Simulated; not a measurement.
**Single-point calculation of GeSe**

The run: single-point calculation of GeSe (Pnma, 8 atoms in the cell). Method and program: DFT PBE+D3(BJ), scalar-relativistic, plane waves, PAW, no spin polarisation.

The structure derives from an entry of the Crystallography Open Database. Figures and captions count atoms from 1; the log counts them from 0 in places.

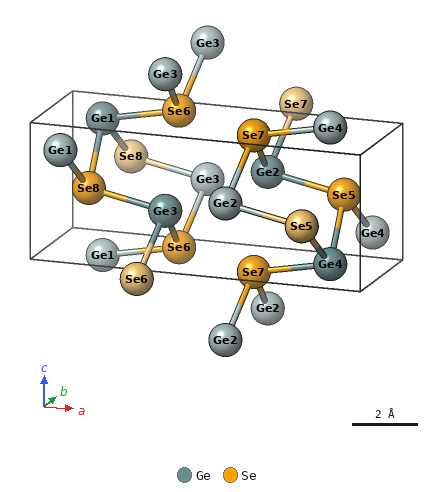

Figure 1. The input geometry (ball-and-stick view of the cell of the calculation, seen slightly off an axis; neighbours outside the cell are drawn fainter; atoms are numbered from 1 in the order of the input). Near neighbours in the crystal (not all of them lie inside the picture): Ge has 3 Se at 2.58 to 2.60 Å; Se has 3 Ge at 2.58 to 2.60 Å.

### Input file
```yaml
crystal:
  lattice:
    - [10.959905783, 0.0, 0.0]
    - [0.0, 3.87654287, 0.0]
    - [0.0, 0.0, 4.4301026984]
  atoms:
    - { symbol: Ge, position: [0.1232228278, 0.75, 0.885842815] }
    - { symbol: Ge, position: [0.6232228278, 0.75, 0.614157185] }
    - { symbol: Ge, position: [0.3767771722, 0.25, 0.385842815] }
    - { symbol: Ge, position: [0.8767771722, 0.25, 0.114157185] }
    - { symbol: Se, position: [0.8546473755, 0.75, 0.5020252165] }
    - { symbol: Se, position: [0.3546473755, 0.75, -0.0020252165] }
    - { symbol: Se, position: [0.6453526245, 0.25, 1.0020252165] }
    - { symbol: Se, position: [0.1453526245, 0.25, 0.4979747835] }
basis:
  ecutwfc: 420
  xc_grid: 2
kpoints:
  mp_grid: { grid: [4, 8, 6] }
  band_path: { path: [VBM, CBM], npoints: 2 }
hamiltonian:
  xc: pbe
  dispersion: d3bj
scf:
  occupations: { method: gaussian, width: 0.01 }
output:
  forces: true
  stress: true
  eigenvalues: true
```

Run on 8 threads of Intel Xeon (Sapphire Rapids), 32 GiB of memory available, shared host.

Run as:
```bash
dft run input.yaml --threads 8 --pin off --max-ram 22528MiB --backend cpu --events-out ev --progress --plain --runs-dir out
```

### The program's output
```
Engine: dft, x86_64-unknown-linux-gnu
Pseudopotentials: kind: paw
Pseudopotential: Ge, paw, valence charge 14, recommended cutoff 420 eV (normal), Ge.paw
Pseudopotential: Se, paw, valence charge 16, recommended cutoff 420 eV (normal), Se.paw
Functional definition: PBE
  parameter kappa = 0.804
  parameter beta = 0.06672455060314922
  exchange = pbe_x(kappa = kappa, mu = beta*pi^2/3)
  correlation = pbe_c(beta = beta)
Crystal: 8 atoms, lattice volume = 188.220 Å³
Basis set: ecut = 420 eV, 3699 PW (Γ), exchange–correlation on 150×54×60 points (8 copies of the dense FFT grid, shifted against one another)
Bands: 72, of which v1, the nominal top of the filled ones, is band 60 counted from 1 (59 counted from 0)
Symmetry: 8 space group operations
Space group: Pnma (ITA 62), of the structure as read, at distance tolerance 5.7e-5 Å
k-points: 60 of 192
Non-local potential: Ge, projectors of the file, l = 0: 2, l = 1: 2, l = 2: 3, l = 3: 1
Non-local potential: Se, projectors of the file, l = 0: 2, l = 1: 2, l = 2: 3, l = 3: 1
PAW form: soft (Blöchl's): semilocal exchange-correlation on the pseudo side does not see the compensation charge
PAW one-centre angular grid: Ge, 590 points (default); XC on 64 Gauss nodes
PAW one-centre angular grid: Se, 590 points (default); XC on 64 Gauss nodes
Initial density: superposition of atomic densities (neutral atoms: chi_scale 0, normalization atom), corrected by the library's trained network
Initial wavefunctions: pseudopotential atomic-orbital guess
Functional: x = pbe(κ = 0.804, μ = 0.2195149727645171), c = pbe(β = 0.06672455060314922)
SCF iter   1: F=—  HF=-39060.910851 eV  |F-HF|=—  |Δ(HF+E_count)|=         —  Δρ=1.39e-3  dr2=4.76e-3  ethr=1.77e-3  ⟨swp⟩=6.0  Hψ=14742  notcnv=0  defer=2
preconditioner: auto → Resta (q_TF=auto, 2.531 Å⁻¹)  ε∞=4.5  [insulator: Δε(μ)=0.730 eV  Ē_g=9.141 eV  σ=0.010 eV  W_gap=1.00  n_scr=56 (ndim 8)  ℏωp=17.1 eV  f_vac=0.001  D(μ)=0.00/eV (n_scr^D=0)  ε∞_Penn≈4.5]
SCF iter   2: F=—  HF=-39060.908905 eV  |F-HF|=—  |Δ(HF+E_count)|=   1.95e-3  Δρ=7.50e-4  dr2=1.22e-3  ethr=3.97e-6  ⟨swp⟩=2.0  Hψ=8964  notcnv=0  defer=337
SCF iter   3: F=—  HF=-39060.909298 eV  |F-HF|=—  |Δ(HF+E_count)|=   3.93e-4  Δρ=2.11e-4  dr2=8.89e-5  ethr=1.02e-6  ⟨swp⟩=2.0  Hψ=7966  notcnv=0  defer=337
SCF iter   4: F=—  HF=-39060.909262 eV  |F-HF|=—  |Δ(HF+E_count)|=   3.66e-5  Δρ=1.01e-4  dr2=2.04e-5  ethr=7.41e-8  ⟨swp⟩=2.0  Hψ=7583  notcnv=0  defer=337
SCF iter   5: F=—  HF=-39060.909175 eV  |F-HF|=—  |Δ(HF+E_count)|=   8.69e-5  Δρ=2.52e-5  dr2=1.53e-6  ethr=1.70e-8  ⟨swp⟩=2.0  Hψ=7334  notcnv=0  defer=337
SCF iter   6: F=—  HF=-39060.909176 eV  |F-HF|=—  |Δ(HF+E_count)|=   8.54e-7  Δρ=7.83e-6  dr2=1.12e-7  ethr=1.28e-9  ⟨swp⟩=2.0  Hψ=7583  notcnv=0  defer=337
SCF iter   7: F=-39060.909176 eV  HF=-39060.909176 eV  |F-HF|=7.57e-10  |Δ(HF+E_count)|=   1.10e-7  Δρ=1.21e-6  dr2=2.64e-9  ethr=8.33e-11  ⟨swp⟩=8.1  Hψ=17913  notcnv=0
WARN: dispersion: an atom stands within reach of a switch of its C6 between two reference coordination numbers of its element: through that C6 alone, e_disp changes by 0.025 eV or more while the distances to its neighbours run over a stretch of 0.05 Å that contains this geometry (sites counted from 0 in the run's list of atoms or, in a supercell that it derives, in that cell's: here a list of 8) — site 0 (Ge): coordination number 3.236 (about 3.02 to 3.45 with every neighbour 0.05 Å farther or nearer), switch near 3.408 between the references 2.919 (weight 0.79) and 3.897 (weight 0.21), e_disp changing by some 0.03 eV; site 1 (Ge): coordination number 3.236 (about 3.02 to 3.45 with every neighbour 0.05 Å farther or nearer), switch near 3.408 between the references 2.919 (weight 0.79) and 3.897 (weight 0.21), e_disp changing by some 0.03 eV; site 2 (Ge): coordination number 3.236 (about 3.02 to 3.45 with every neighbour 0.05 Å farther or nearer), switch near 3.408 between the references 2.919 (weight 0.79) and 3.897 (weight 0.21), e_disp changing by some 0.03 eV; site 3 (Ge): coordination number 3.236 (about 3.02 to 3.45 with every neighbour 0.05 Å farther or nearer), switch near 3.408 between the references 2.919 (weight 0.79) and 3.897 (weight 0.21), e_disp changing by some 0.03 eV; some 0.12 eV in sum. This is how the published method behaves, and the energy and the forces stay consistent. Where you compare this geometry's total energy with another's, compare their components.e_disp too, and, where the geometries are yours to choose, keep both on one side of the switch, which a site's coordination number tells: a relaxation that ends in reach of it can search the other side under relax.adjacent_minimum: search, except where no move that the cell, the constraints and the symmetry allow carries the atom there
SCF 1 converged in 7 iterations: F = -39060.909176 eV  dr2 = 2.64e-9
  greatest PAW one-centre occupation: 1.000 electrons in one spin orbital (limit 2), on the Se atom at site 6 (counted from 0), in its partial waves of l = 2
```

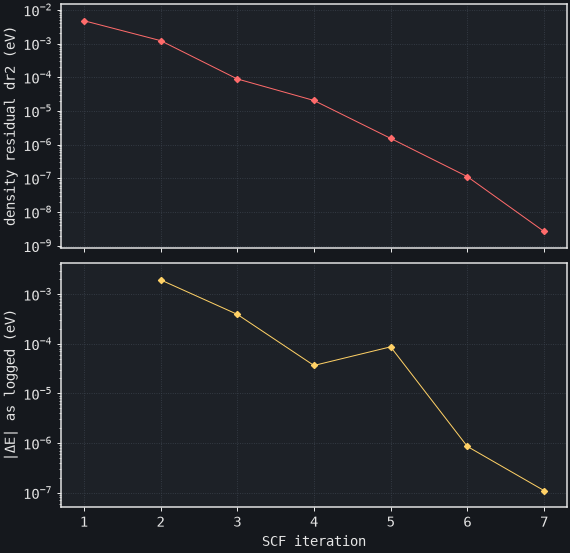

Figure 2. Convergence of the self-consistent field: density residual dr2 and size of the energy change against the SCF iteration. The residual falls at every step.

```
NSCF: frozen V_eff on 64 k-points
NSCF: frozen V_eff on 64 k-points
NSCF: frozen V_eff on 64 k-points
NSCF: frozen V_eff on 64 k-points
NSCF: frozen V_eff on 41 k-points
NSCF: frozen V_eff on 13 k-points
NSCF: frozen V_eff on 64 k-points
NSCF: frozen V_eff on 7 k-points
NSCF: frozen V_eff on 34 k-points
NSCF: frozen V_eff on 40 k-points
NSCF: frozen V_eff on 29 k-points
NSCF: frozen V_eff on 22 k-points
NSCF: frozen V_eff on 3 k-points
NSCF: frozen V_eff on 3 k-points
SCF converged after 7 iterations
Free energy (F): -39060.909176 eV
Harris-Foulkes:  -39060.909176 eV  (|F-HF|=7.57e-10)
Internal energy: -39060.909176 eV  (E = F + TS)
E sigma→0 (E₀):  -39060.909176 eV
Fermi energy:    8.671494 eV
--- Per-component energies (eV) ---
  E_band       = -2114.021981
  E_kinetic    = 909.934063
  E_local      = -18940.798409  (includes V_loc(G=0)·N_el)
  E_nonlocal   = -725.848246
  E_hartree    = 8815.417076
  E_xc         = -717.361195
  E_vxc        = -647.872390  (∫ρ·V_xc dr)
  E_paw        = -15705.301691  (= ΣΔE_a)
  E_vpaw       = -340.267256  (= ΣTr[D̂ρ^β])
  E_aug_tail   = -0.001250  (compensation charges beyond the density's cutoff)
  E_ewald      = -12694.085422
  E_disp       = -2.864103  (pairwise vdW)
  E_smearing   = -0.000000  (= −TS)
  E_closure    = -0.000000  (closes the sum)
  Σ components = -39060.909176   (vs F -39060.909176, Δ=0.00e0)
--- Forces (eV/Å), atoms counted from 1 ---
  atom   1  Ge    -0.00007510     0.00000000     0.00153006
  atom   2  Ge    -0.00007510     0.00000000    -0.00153006
  atom   3  Ge     0.00007510     0.00000000     0.00153006
  atom   4  Ge     0.00007510     0.00000000    -0.00153006
  atom   5  Se     0.00019623     0.00000000     0.00162037
  atom   6  Se     0.00019623     0.00000000    -0.00162037
  atom   7  Se    -0.00019623     0.00000000     0.00162037
  atom   8  Se    -0.00019623     0.00000000    -0.00162037
  max |Σ_I F_I| component: 6.51e-19 eV/Å
--- Stress (GPa, compression-positive) ---
       -0.006972       0.000000       0.000000
        0.000000      -0.012721       0.000000
        0.000000       0.000000      -0.014183
  P = ⅓ Tr σ = -0.0113 GPa (-0.113 kbar)
--- Band table (eV; the first three rows and the last of 60) ---
  k-point 0: bands = ["-39.2619", "-39.2618", "-39.2618", "-39.2617", "-39.2608", "-39.2607", "-39.2605", "-39.2604", "-39.2269", "-39.2267", "-39.2266", "-39.2264", "-39.2241", "-39.2239", "-39.2238", "-39.2237", "-39.2130", "-39.2129", "-39.2126", "-39.2125", "-16.2677", "-16.2659", "-16.2643", "-16.2634", "-16.2632", "-16.2629", "-16.2623", "-16.2619", "-16.2380", "-16.2379", "-16.2326", "-16.2322", "-16.2322", "-16.2297", "-16.2205", "-16.2180", "-16.2161", "-16.2159", "-16.2133", "-16.2131", "-6.0535", "-5.6754", "-4.7542", "-4.1729", "0.3105", "0.9103", "2.4472", "2.7484", "3.0163", "4.6217", "4.8333", "4.8905", "5.0010", "5.4544", "6.2368", "6.4761", "6.9168", "7.2335", "7.4669", "8.1021", "9.0376", "10.9591", "10.9889", "11.0055", "11.3215", "11.6462", "11.8263", "12.4796", "13.2064", "13.5012", "13.8814", "14.1199"]
  k-point 1: bands = ["-39.2619", "-39.2618", "-39.2618", "-39.2617", "-39.2607", "-39.2607", "-39.2605", "-39.2604", "-39.2269", "-39.2266", "-39.2266", "-39.2264", "-39.2241", "-39.2239", "-39.2238", "-39.2237", "-39.2130", "-39.2129", "-39.2126", "-39.2125", "-16.2673", "-16.2656", "-16.2645", "-16.2636", "-16.2633", "-16.2632", "-16.2625", "-16.2621", "-16.2373", "-16.2370", "-16.2326", "-16.2323", "-16.2320", "-16.2299", "-16.2204", "-16.2182", "-16.2162", "-16.2156", "-16.2136", "-16.2133", "-5.9287", "-5.5577", "-4.7532", "-4.2241", "-0.0707", "0.7798", "1.6441", "2.3233", "3.2059", "4.8969", "5.1553", "5.3891", "5.5505", "5.5954", "6.2999", "6.8322", "6.9171", "7.0752", "7.6524", "8.0305", "9.1016", "10.3358", "10.8931", "10.9897", "11.2260", "11.3064", "12.0718", "12.0977", "12.4784", "13.1161", "13.5417", "13.6872"]
  k-point 2: bands = ["-39.2619", "-39.2618", "-39.2618", "-39.2617", "-39.2607", "-39.2606", "-39.2605", "-39.2605", "-39.2268", "-39.2266", "-39.2265", "-39.2264", "-39.2240", "-39.2240", "-39.2238", "-39.2237", "-39.2129", "-39.2128", "-39.2127", "-39.2126", "-16.2664", "-16.2648", "-16.2648", "-16.2642", "-16.2641", "-16.2632", "-16.2630", "-16.2625", "-16.2356", "-16.2352", "-16.2329", "-16.2326", "-16.2317", "-16.2304", "-16.2199", "-16.2186", "-16.2159", "-16.2151", "-16.2144", "-16.2138", "-5.5883", "-5.2348", "-4.8419", "-4.4270", "-0.4937", "0.4750", "0.5946", "1.4948", "3.7003", "5.2206", "5.5774", "5.9750", "6.2456", "6.3410", "6.3586", "6.8024", "6.8625", "7.6791", "7.7343", "8.3053", "9.3437", "9.6419", "9.8912", "10.4638", "10.5283", "11.2666", "11.3070", "11.4989", "11.8931", "12.4356", "13.0845", "14.1639"]
  k-point 59: bands = ["-39.2619", "-39.2619", "-39.2619", "-39.2619", "-39.2602", "-39.2602", "-39.2602", "-39.2602", "-39.2266", "-39.2266", "-39.2266", "-39.2266", "-39.2240", "-39.2240", "-39.2240", "-39.2240", "-39.2126", "-39.2126", "-39.2126", "-39.2126", "-16.2694", "-16.2694", "-16.2694", "-16.2694", "-16.2577", "-16.2577", "-16.2577", "-16.2577", "-16.2353", "-16.2353", "-16.2353", "-16.2353", "-16.2271", "-16.2271", "-16.2271", "-16.2271", "-16.2116", "-16.2116", "-16.2116", "-16.2116", "-4.3968", "-4.3968", "-4.3968", "-4.3968", "0.4154", "0.4154", "0.4154", "0.4154", "3.5882", "3.5882", "3.5882", "3.5882", "4.3718", "4.3718", "4.3718", "4.3718", "6.8308", "6.8308", "6.8308", "6.8308", "10.8807", "10.8807", "10.8807", "10.8807", "13.1691", "13.1691", "13.1691", "13.1691", "14.9573", "14.9573", "14.9573", "14.9573"]
```

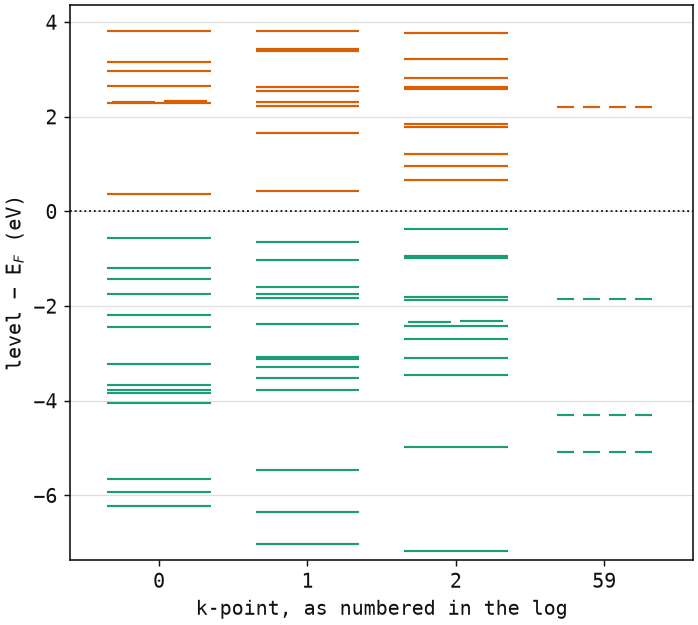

Figure 3. Kohn–Sham levels near the Fermi level (dotted) at the few k-points that the log prints; levels within 0.02 eV of each other stand side by side. Among these points the highest filled and lowest empty levels are 0.73 eV apart, which is the gap on the mesh.

### Summary

- outcome: converged
- space group (tolerance 0.01 Å): Pnma (62)
- electrons treated: 120
- free energy: −39060.9092 eV
- Fermi energy: 8.671 eV
- gap on the k-point mesh: 0.73 eV
- gap on the band path: 0.73 eV
- pressure: −0.01 GPa
- largest force (length of the vector): 0.002 eV/Å
- wall time: 22 s (CPU time 2.8 min)
- peak memory: 1.3 GiB
